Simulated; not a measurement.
# TiBr$_{2}$F$_{2}$: molecular dynamics (part 1 of 2)

System: TiBr$_{2}$F$_{2}$, SMILES [F][Ti]([F])([Br])[Br].
Method: RKS BLYP-d3bj/def2-SVP.

The geometry comes from this level: PBE0-D4/def2-TZVP. Figures and captions count atoms from 1; the log counts them from 0 in places.

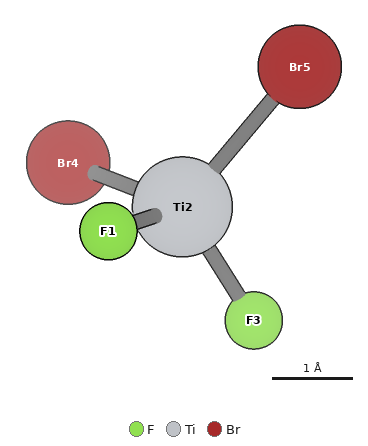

Fig. 1: The structure as given in the input (ball-and-stick view, seen at a tilt; atoms are numbered from 1 in the order of the input). Sticks mark near contacts. Bond lengths as drawn: Br–Ti 2.32 Å and F–Ti 1.73 Å.

### Input file
```yaml
crystal:
  periodic: [false, false, false]
  atoms:
    - {symbol: F, position_ang: [0.051229, -0.362833, 1.772012]}
    - {symbol: Ti, position_ang: [0.094778, -0.094523, 0.060594]}
    - {symbol: F, position_ang: [1.395116, -1.007965, -0.630481]}
    - {symbol: Br, position_ang: [-1.917856, -0.775523, -0.882355]}
    - {symbol: Br, position_ang: [0.426532, 2.167245, -0.361171]}
basis:
  gaussian: {orbitals: def2-SVP}
hamiltonian: {xc: {name: BLYP}, dispersion: d3bj}
md: {timestep: 0.5 fs, n_steps: 50, ensemble: nvt_nose_hoover, temperature: 1000, initial_velocities: maxwell_boltzmann, seed: 616}
```

Hardware: 4 threads of Arm Neoverse V1, 23 GiB of memory available, shared host.

Launch command:
```bash
dft run in.yaml --threads 4 --pin off --events-out ev --progress --plain --max-ram 11315MiB
```

### Output
```
Functional definition: BLYP
  name "BLYP"
  cite "Becke, Phys. Rev. A 38, 3098 (1988) doi:10.1103/PhysRevA.38.3098"
  cite "Lee, Yang & Parr, Phys. Rev. B 37, 785 (1988) doi:10.1103/PhysRevB.37.785"
  parameter beta = 0.0042
  parameter a = 0.04918
  parameter b = 0.132
  parameter c = 0.2533
  parameter d = 0.349
  exchange = b88_x(beta = beta)
  correlation = lyp_c(a = a, b = b, c = c, d = d)
1366 factors; their error is unknown
mean field evaluation 1: about -168623.3142 eV, gradient 5.1e1 eV
mean field evaluation 2: about -168492.5866 eV, gradient 3.1e2 eV
mean field evaluation 4: about -168608.8829 eV, gradient 9.8e1 eV
mean field evaluation 8: about -168627.2803 eV, gradient 7.7e-2 eV
mean field -168627.28034322 eV, -6196.9382529376 hartree, gradient 1.3e-5 eV, S^2 0.000000; 0 other end points of the search recorded, 0 dependent functions left out
the calculation of the forces begins
reference -168627.28077814 eV, -6196.9382689206 hartree; 55, 55 occupied and 68, 68 virtual orbitals, 1366 factors
md step     0: t =     0.00 fs  T =  1000.0 K  F+E_penalty+E_count = -168627.64315263 eV  E_kin = 0.387780 eV  conserved = -168627.25537263 eV  (50 SCF iters)
these checks for a lower state are left out or cut short: starts, cluster_reference, orbital_swaps, neighbouring_geometries, increment
1366 factors; their error is unknown
mean field evaluation 16: about -168627.2800 eV, gradient 7.7e-2 eV
mean field -168627.28004550 eV, -6196.9382419966 hartree, gradient 1.2e-5 eV, S^2 0.000000; 0 other end points of the search recorded, 0 dependent functions left out
the calculation of the forces begins
reference -168627.28048040 eV, -6196.9382579789 hartree; 55, 55 occupied and 68, 68 virtual orbitals, 1366 factors
md step     1: t =     0.50 fs  T =   999.4 K  F+E_penalty+E_count = -168627.64291867 eV  E_kin = 0.387548 eV  conserved = -168627.25537067 eV  (34 SCF iters)
[... from here on the SCF iterations and repeated set-up lines of each step are left out, up to the last step ...]
md step     2: t =     1.00 fs  T =   995.6 K  F+E_penalty+E_count = -168627.64144314 eV  E_kin = 0.386076 eV  conserved = -168627.25536680 eV  (33 SCF iters)
md step     3: t =     1.50 fs  T =   988.8 K  F+E_penalty+E_count = -168627.63878106 eV  E_kin = 0.383420 eV  conserved = -168627.25536119 eV  (34 SCF iters)
md step     4: t =     2.00 fs  T =   979.1 K  F+E_penalty+E_count = -168627.63501505 eV  E_kin = 0.379662 eV  conserved = -168627.25535402 eV  (34 SCF iters)
md step     5: t =     2.50 fs  T =   966.8 K  F+E_penalty+E_count = -168627.63025221 eV  E_kin = 0.374908 eV  conserved = -168627.25534536 eV  (34 SCF iters)
md step     6: t =     3.00 fs  T =   952.3 K  F+E_penalty+E_count = -168627.62462176 eV  E_kin = 0.369288 eV  conserved = -168627.25533640 eV  (33 SCF iters)
md step     7: t =     3.50 fs  T =   936.0 K  F+E_penalty+E_count = -168627.61826771 eV  E_kin = 0.362946 eV  conserved = -168627.25532607 eV  (33 SCF iters)
md step     8: t =     4.00 fs  T =   918.2 K  F+E_penalty+E_count = -168627.61134865 eV  E_kin = 0.356041 eV  conserved = -168627.25531531 eV  (33 SCF iters)
md step     9: t =     4.50 fs  T =   899.3 K  F+E_penalty+E_count = -168627.60403036 eV  E_kin = 0.348739 eV  conserved = -168627.25530440 eV  (33 SCF iters)
md step    10: t =     5.00 fs  T =   879.9 K  F+E_penalty+E_count = -168627.59648229 eV  E_kin = 0.341207 eV  conserved = -168627.25529423 eV  (33 SCF iters)
md step    11: t =     5.50 fs  T =   860.3 K  F+E_penalty+E_count = -168627.58887043 eV  E_kin = 0.333614 eV  conserved = -168627.25528392 eV  (33 SCF iters)
md step    12: t =     6.00 fs  T =   841.0 K  F+E_penalty+E_count = -168627.58135599 eV  E_kin = 0.326119 eV  conserved = -168627.25527411 eV  (33 SCF iters)
md step    13: t =     6.50 fs  T =   822.3 K  F+E_penalty+E_count = -168627.57408956 eV  E_kin = 0.318874 eV  conserved = -168627.25526542 eV  (33 SCF iters)
md step    14: t =     7.00 fs  T =   804.6 K  F+E_penalty+E_count = -168627.56720669 eV  E_kin = 0.312014 eV  conserved = -168627.25525788 eV  (34 SCF iters)
md step    15: t =     7.50 fs  T =   788.2 K  F+E_penalty+E_count = -168627.56082533 eV  E_kin = 0.305657 eV  conserved = -168627.25525166 eV  (34 SCF iters)
md step    16: t =     8.00 fs  T =   773.4 K  F+E_penalty+E_count = -168627.55504296 eV  E_kin = 0.299900 eV  conserved = -168627.25524689 eV  (34 SCF iters)
md step    17: t =     8.50 fs  T =   760.3 K  F+E_penalty+E_count = -168627.54993475 eV  E_kin = 0.294819 eV  conserved = -168627.25524363 eV  (33 SCF iters)
md step    18: t =     9.00 fs  T =   749.0 K  F+E_penalty+E_count = -168627.54555237 eV  E_kin = 0.290465 eV  conserved = -168627.25524190 eV  (33 SCF iters)
md step    19: t =     9.50 fs  T =   739.8 K  F+E_penalty+E_count = -168627.54192370 eV  E_kin = 0.286867 eV  conserved = -168627.25524169 eV  (33 SCF iters)
md step    20: t =    10.00 fs  T =   732.4 K  F+E_penalty+E_count = -168627.53905315 eV  E_kin = 0.284029 eV  conserved = -168627.25524289 eV  (34 SCF iters)
md step    21: t =    10.50 fs  T =   727.0 K  F+E_penalty+E_count = -168627.53692289 eV  E_kin = 0.281933 eV  conserved = -168627.25524539 eV  (33 SCF iters)
md step    22: t =    11.00 fs  T =   723.5 K  F+E_penalty+E_count = -168627.53549457 eV  E_kin = 0.280542 eV  conserved = -168627.25524904 eV  (33 SCF iters)
md step    23: t =    11.50 fs  T =   721.5 K  F+E_penalty+E_count = -168627.53471156 eV  E_kin = 0.279799 eV  conserved = -168627.25525368 eV  (34 SCF iters)
md step    24: t =    12.00 fs  T =   721.1 K  F+E_penalty+E_count = -168627.53450161 eV  E_kin = 0.279632 eV  conserved = -168627.25525911 eV  (33 SCF iters)
md step    25: t =    12.50 fs  T =   721.9 K  F+E_penalty+E_count = -168627.53477980 eV  E_kin = 0.279956 eV  conserved = -168627.25526511 eV  (33 SCF iters)
md step    26: t =    13.00 fs  T =   723.8 K  F+E_penalty+E_count = -168627.53545168 eV  E_kin = 0.280678 eV  conserved = -168627.25527157 eV  (33 SCF iters)
md step    27: t =    13.50 fs  T =   726.4 K  F+E_penalty+E_count = -168627.53641626 eV  E_kin = 0.281696 eV  conserved = -168627.25527841 eV  (33 SCF iters)
md step    28: t =    14.00 fs  T =   729.6 K  F+E_penalty+E_count = -168627.53756850 eV  E_kin = 0.282906 eV  conserved = -168627.25528507 eV  (33 SCF iters)
md step    29: t =    14.50 fs  T =   732.9 K  F+E_penalty+E_count = -168627.53880314 eV  E_kin = 0.284203 eV  conserved = -168627.25529160 eV  (20 SCF iters)
md step    30: t =    15.00 fs  T =   736.2 K  F+E_penalty+E_count = -168627.54001638 eV  E_kin = 0.285482 eV  conserved = -168627.25529787 eV  (33 SCF iters)
md step    31: t =    15.50 fs  T =   739.2 K  F+E_penalty+E_count = -168627.54110825 eV  E_kin = 0.286645 eV  conserved = -168627.25530376 eV  (34 SCF iters)
md step    32: t =    16.00 fs  T =   741.7 K  F+E_penalty+E_count = -168627.54198444 eV  E_kin = 0.287597 eV  conserved = -168627.25530920 eV  (33 SCF iters)
md step    33: t =    16.50 fs  T =   743.3 K  F+E_penalty+E_count = -168627.54255771 eV  E_kin = 0.288251 eV  conserved = -168627.25531411 eV  (34 SCF iters)
md step    34: t =    17.00 fs  T =   744.0 K  F+E_penalty+E_count = -168627.54274901 eV  E_kin = 0.288527 eV  conserved = -168627.25531844 eV  (32 SCF iters)
md step    35: t =    17.50 fs  T =   743.6 K  F+E_penalty+E_count = -168627.54248825 eV  E_kin = 0.288355 eV  conserved = -168627.25532219 eV  (34 SCF iters)
md step    36: t =    18.00 fs  T =   741.9 K  F+E_penalty+E_count = -168627.54171479 eV  E_kin = 0.287675 eV  conserved = -168627.25532531 eV  (33 SCF iters)
md step    37: t =    18.50 fs  T =   738.7 K  F+E_penalty+E_count = -168627.54037777 eV  E_kin = 0.286435 eV  conserved = -168627.25532784 eV  (33 SCF iters)
md step    38: t =    19.00 fs  T =   733.9 K  F+E_penalty+E_count = -168627.53843615 eV  E_kin = 0.284595 eV  conserved = -168627.25532980 eV  (34 SCF iters)
md step    39: t =    19.50 fs  T =   727.5 K  F+E_penalty+E_count = -168627.53585941 eV  E_kin = 0.282122 eV  conserved = -168627.25533197 eV  (33 SCF iters)
md step    40: t =    20.00 fs  T =   719.5 K  F+E_penalty+E_count = -168627.53262435 eV  E_kin = 0.278995 eV  conserved = -168627.25533274 eV  (33 SCF iters)
md step    41: t =    20.50 fs  T =   709.7 K  F+E_penalty+E_count = -168627.52871980 eV  E_kin = 0.275202 eV  conserved = -168627.25533294 eV  (20 SCF iters)
md step    42: t =    21.00 fs  T =   698.2 K  F+E_penalty+E_count = -168627.52414311 eV  E_kin = 0.270740 eV  conserved = -168627.25533254 eV  (33 SCF iters)
md step    43: t =    21.50 fs  T =   685.0 K  F+E_penalty+E_count = -168627.51890104 eV  E_kin = 0.265616 eV  conserved = -168627.25533163 eV  (33 SCF iters)
md step    44: t =    22.00 fs  T =   670.1 K  F+E_penalty+E_count = -168627.51301010 eV  E_kin = 0.259844 eV  conserved = -168627.25533083 eV  (34 SCF iters)
md step    45: t =    22.50 fs  T =   653.6 K  F+E_penalty+E_count = -168627.50649409 eV  E_kin = 0.253450 eV  conserved = -168627.25532882 eV  (34 SCF iters)
md step    46: t =    23.00 fs  T =   635.6 K  F+E_penalty+E_count = -168627.49938792 eV  E_kin = 0.246467 eV  conserved = -168627.25532625 eV  (33 SCF iters)
md step    47: t =    23.50 fs  T =   616.2 K  F+E_penalty+E_count = -168627.49173508 eV  E_kin = 0.238940 eV  conserved = -168627.25532313 eV  (34 SCF iters)
md step    48: t =    24.00 fs  T =   595.5 K  F+E_penalty+E_count = -168627.48358770 eV  E_kin = 0.230920 eV  conserved = -168627.25531896 eV  (33 SCF iters)
md step    49: t =    24.50 fs  T =   573.7 K  F+E_penalty+E_count = -168627.47500856 eV  E_kin = 0.222468 eV  conserved = -168627.25531472 eV  (34 SCF iters)
these checks for a lower state are left out or cut short: starts, cluster_reference, orbital_swaps, neighbouring_geometries, increment
1366 factors; their error is unknown
mean field -168627.10308869 eV, -6196.9317389535 hartree, gradient 1.2e-5 eV, S^2 0.000000; 0 other end points of the search recorded, 0 dependent functions left out
the calculation of the forces begins
reference -168627.10352235 eV, -6196.9317548904 hartree; 55, 55 occupied and 68, 68 virtual orbitals, 1366 factors
1366 factors; their error is unknown
mean field -168627.10308869 eV, -6196.9317389535 hartree, gradient 1.2e-5 eV, S^2 0.000000; 1 other end points of the search recorded, 0 dependent functions left out
the calculation of the forces begins
reference -168627.10352235 eV, -6196.9317548905 hartree; 55, 55 occupied and 68, 68 virtual orbitals, 1366 factors
md step    50: t =    25.00 fs  T =   551.0 K  F+E_penalty+E_count = -168627.46606796 eV  E_kin = 0.213656 eV  conserved = -168627.25530995 eV  (20 SCF iters)
```

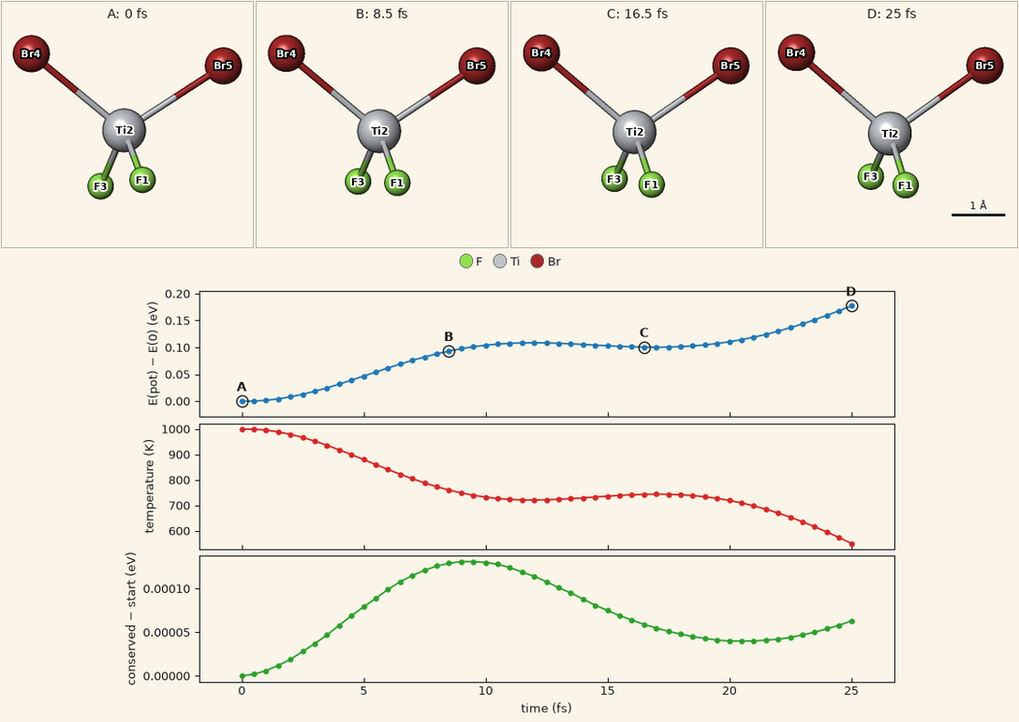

Fig. 2: Frames of the molecular dynamics (ball-and-stick, seen at a tilt) above the curves, on which the letters mark them. The trajectory kept here has 51 frames over 25 fs. The temperature starts at 1000 K, ranges from 551 to 1000 K and averages 697 K over the second half. The potential energy ends 0.177 eV above its first value. The conserved quantity stays within 0.00013 eV. After an unweighted best fit of the last frame on the first, the root-mean-square displacement is 0.14 Å.

```
Total energy: -168627.46650162 eV, -6196.9450941326 hartree
Atom 0 at     0.030234    -0.437895     1.914177 Å, force     0.134537     0.001905    -0.073747 eV/Å
Atom 1 at     0.083609    -0.109495     0.192506 Å, force     0.954392    -0.508872    -1.594774 eV/Å
Atom 2 at     1.417535    -0.819117    -0.797123 Å, force    -1.018256     0.161216     1.187893 eV/Å
Atom 3 at    -1.910728    -0.749157    -0.906585 Å, force     0.042988    -0.027361     0.210732 eV/Å
Atom 4 at     0.425756     2.122794    -0.410144 Å, force    -0.113661     0.373111     0.269897 eV/Å
Dipole moment:    -0.059227     0.031075     0.083003 e Å
```

### Trajectory as extended XYZ (Å, eV, eV/Å), 51 frames, from step=0 to step=50
```
5
Properties=species:S:1:pos:R:3:forces:R:3 step=0 time_fs=0.0 energy=-168627.64315 temperature=1000.0
F     0.0512   -0.3628    1.7720    0.0049  -0.0876   0.4716
Ti    0.0948   -0.0945    0.0606   -0.0249   0.0236  -0.0203
F     1.3951   -1.0080   -0.6305    0.3646  -0.2602  -0.1715
Br   -1.9179   -0.7755   -0.8824   -0.4156  -0.1434  -0.1940
Br    0.4265    2.1672   -0.3612    0.0710   0.4677  -0.0859
5
Properties=species:S:1:pos:R:3:forces:R:3 step=1 time_fs=0.5 energy=-168627.64292 temperature=999.4
F     0.0504   -0.3648    1.7779    0.0147  -0.0656   0.3163
Ti    0.0954   -0.0949    0.0615   -0.1293   0.0603   0.1744
F     1.3932   -1.0022   -0.6329    0.4525  -0.3269  -0.2139
Br   -1.9175   -0.7749   -0.8828   -0.4086  -0.1427  -0.1922
Br    0.4265    2.1660   -0.3621    0.0707   0.4749  -0.0846
5
Properties=species:S:1:pos:R:3:forces:R:3 step=2 time_fs=1.0 energy=-168627.64144 temperature=995.6
F     0.0497   -0.3667    1.7838    0.0246  -0.0439   0.1643
Ti    0.0959   -0.0954    0.0624   -0.2330   0.0966   0.3657
F     1.3913   -0.9965   -0.6353    0.5395  -0.3926  -0.2565
Br   -1.9172   -0.7743   -0.8832   -0.4014  -0.1419  -0.1902
Br    0.4265    2.1647   -0.3631    0.0703   0.4819  -0.0833
5
Properties=species:S:1:pos:R:3:forces:R:3 step=3 time_fs=1.5 energy=-168627.63878 temperature=988.8
F     0.0489   -0.3686    1.7898    0.0345  -0.0227   0.0163
Ti    0.0965   -0.0958    0.0633   -0.3353   0.1320   0.5525
F     1.3894   -0.9908   -0.6377    0.6251  -0.4568  -0.2989
Br   -1.9169   -0.7737   -0.8836   -0.3939  -0.1411  -0.1881
Br    0.4264    2.1635   -0.3641    0.0698   0.4886  -0.0818
5
Properties=species:S:1:pos:R:3:forces:R:3 step=4 time_fs=2.0 energy=-168627.63502 temperature=979.1
F     0.0481   -0.3706    1.7958    0.0443  -0.0021  -0.1271
Ti    0.0970   -0.0962    0.0642   -0.4354   0.1661   0.7336
F     1.3877   -0.9852   -0.6402    0.7084  -0.5189  -0.3405
Br   -1.9166   -0.7731   -0.8840   -0.3863  -0.1402  -0.1858
Br    0.4264    2.1622   -0.3650    0.0691   0.4952  -0.0802
5
Properties=species:S:1:pos:R:3:forces:R:3 step=5 time_fs=2.5 energy=-168627.63025 temperature=966.8
F     0.0473   -0.3725    1.8017    0.0540   0.0178  -0.2651
Ti    0.0976   -0.0965    0.0652   -0.5324   0.1985   0.9079
F     1.3860   -0.9797   -0.6427    0.7887  -0.5786  -0.3811
Br   -1.9163   -0.7725   -0.8844   -0.3786  -0.1392  -0.1832
Br    0.4264    2.1610   -0.3660    0.0683   0.5014  -0.0784
5
Properties=species:S:1:pos:R:3:forces:R:3 step=6 time_fs=3.0 energy=-168627.62462 temperature=952.3
F     0.0465   -0.3744    1.8076    0.0636   0.0371  -0.3974
Ti    0.0981   -0.0969    0.0662   -0.6255   0.2287   1.0744
F     1.3845   -0.9742   -0.6453    0.8652  -0.6352  -0.4201
Br   -1.9160   -0.7719   -0.8849   -0.3707  -0.1381  -0.1805
Br    0.4263    2.1598   -0.3670    0.0674   0.5075  -0.0765
5
Properties=species:S:1:pos:R:3:forces:R:3 step=7 time_fs=3.5 energy=-168627.61827 temperature=936.0
F     0.0458   -0.3764    1.8135    0.0729   0.0556  -0.5236
Ti    0.0985   -0.0973    0.0673   -0.7136   0.2563   1.2323
F     1.3830   -0.9688   -0.6479    0.9371  -0.6882  -0.4569
Br   -1.9157   -0.7713   -0.8853   -0.3626  -0.1368  -0.1774
Br    0.4263    2.1586   -0.3680    0.0663   0.5132  -0.0743
5
Properties=species:S:1:pos:R:3:forces:R:3 step=8 time_fs=4.0 energy=-168627.61135 temperature=918.2
F     0.0450   -0.3783    1.8193    0.0820   0.0733  -0.6434
Ti    0.0990   -0.0977    0.0685   -0.7961   0.2808   1.3808
F     1.3817   -0.9635   -0.6506    1.0036  -0.7372  -0.4912
Br   -1.9154   -0.7708   -0.8857   -0.3544  -0.1355  -0.1742
Br    0.4263    2.1575   -0.3690    0.0650   0.5187  -0.0720
5
Properties=species:S:1:pos:R:3:forces:R:3 step=9 time_fs=4.5 energy=-168627.60403 temperature=899.3
F     0.0443   -0.3802    1.8250    0.0909   0.0901  -0.7565
Ti    0.0993   -0.0980    0.0697   -0.8721   0.3019   1.5190
F     1.3805   -0.9583   -0.6533    1.0639  -0.7817  -0.5225
Br   -1.9152   -0.7702   -0.8862   -0.3462  -0.1341  -0.1706
Br    0.4262    2.1563   -0.3699    0.0635   0.5238  -0.0694
5
Properties=species:S:1:pos:R:3:forces:R:3 step=10 time_fs=5.0 energy=-168627.59648 temperature=879.9
F     0.0436   -0.3821    1.8306    0.0994   0.1061  -0.8629
Ti    0.0997   -0.0983    0.0709   -0.9408   0.3190   1.6464
F     1.3794   -0.9532   -0.6562    1.1173  -0.8212  -0.5502
Br   -1.9149   -0.7696   -0.8866   -0.3378  -0.1326  -0.1668
Br    0.4262    2.1552   -0.3709    0.0619   0.5287  -0.0665
5
Properties=species:S:1:pos:R:3:forces:R:3 step=11 time_fs=5.5 energy=-168627.58887 temperature=860.3
F     0.0429   -0.3840    1.8361    0.1075   0.1213  -0.9623
Ti    0.1000   -0.0986    0.0723   -1.0014   0.3319   1.7623
F     1.3785   -0.9482   -0.6590    1.1632  -0.8555  -0.5739
Br   -1.9147   -0.7690   -0.8871   -0.3293  -0.1310  -0.1626
Br    0.4262    2.1540   -0.3719    0.0600   0.5332  -0.0634
5
Properties=species:S:1:pos:R:3:forces:R:3 step=12 time_fs=6.0 energy=-168627.58136 temperature=841.0
F     0.0422   -0.3859    1.8415    0.1153   0.1355  -1.0549
Ti    0.1002   -0.0989    0.0738   -1.0534   0.3403   1.8664
F     1.3778   -0.9433   -0.6620    1.2009  -0.8841  -0.5932
Br   -1.9145   -0.7685   -0.8876   -0.3207  -0.1292  -0.1582
Br    0.4262    2.1529   -0.3729    0.0580   0.5374  -0.0601
```
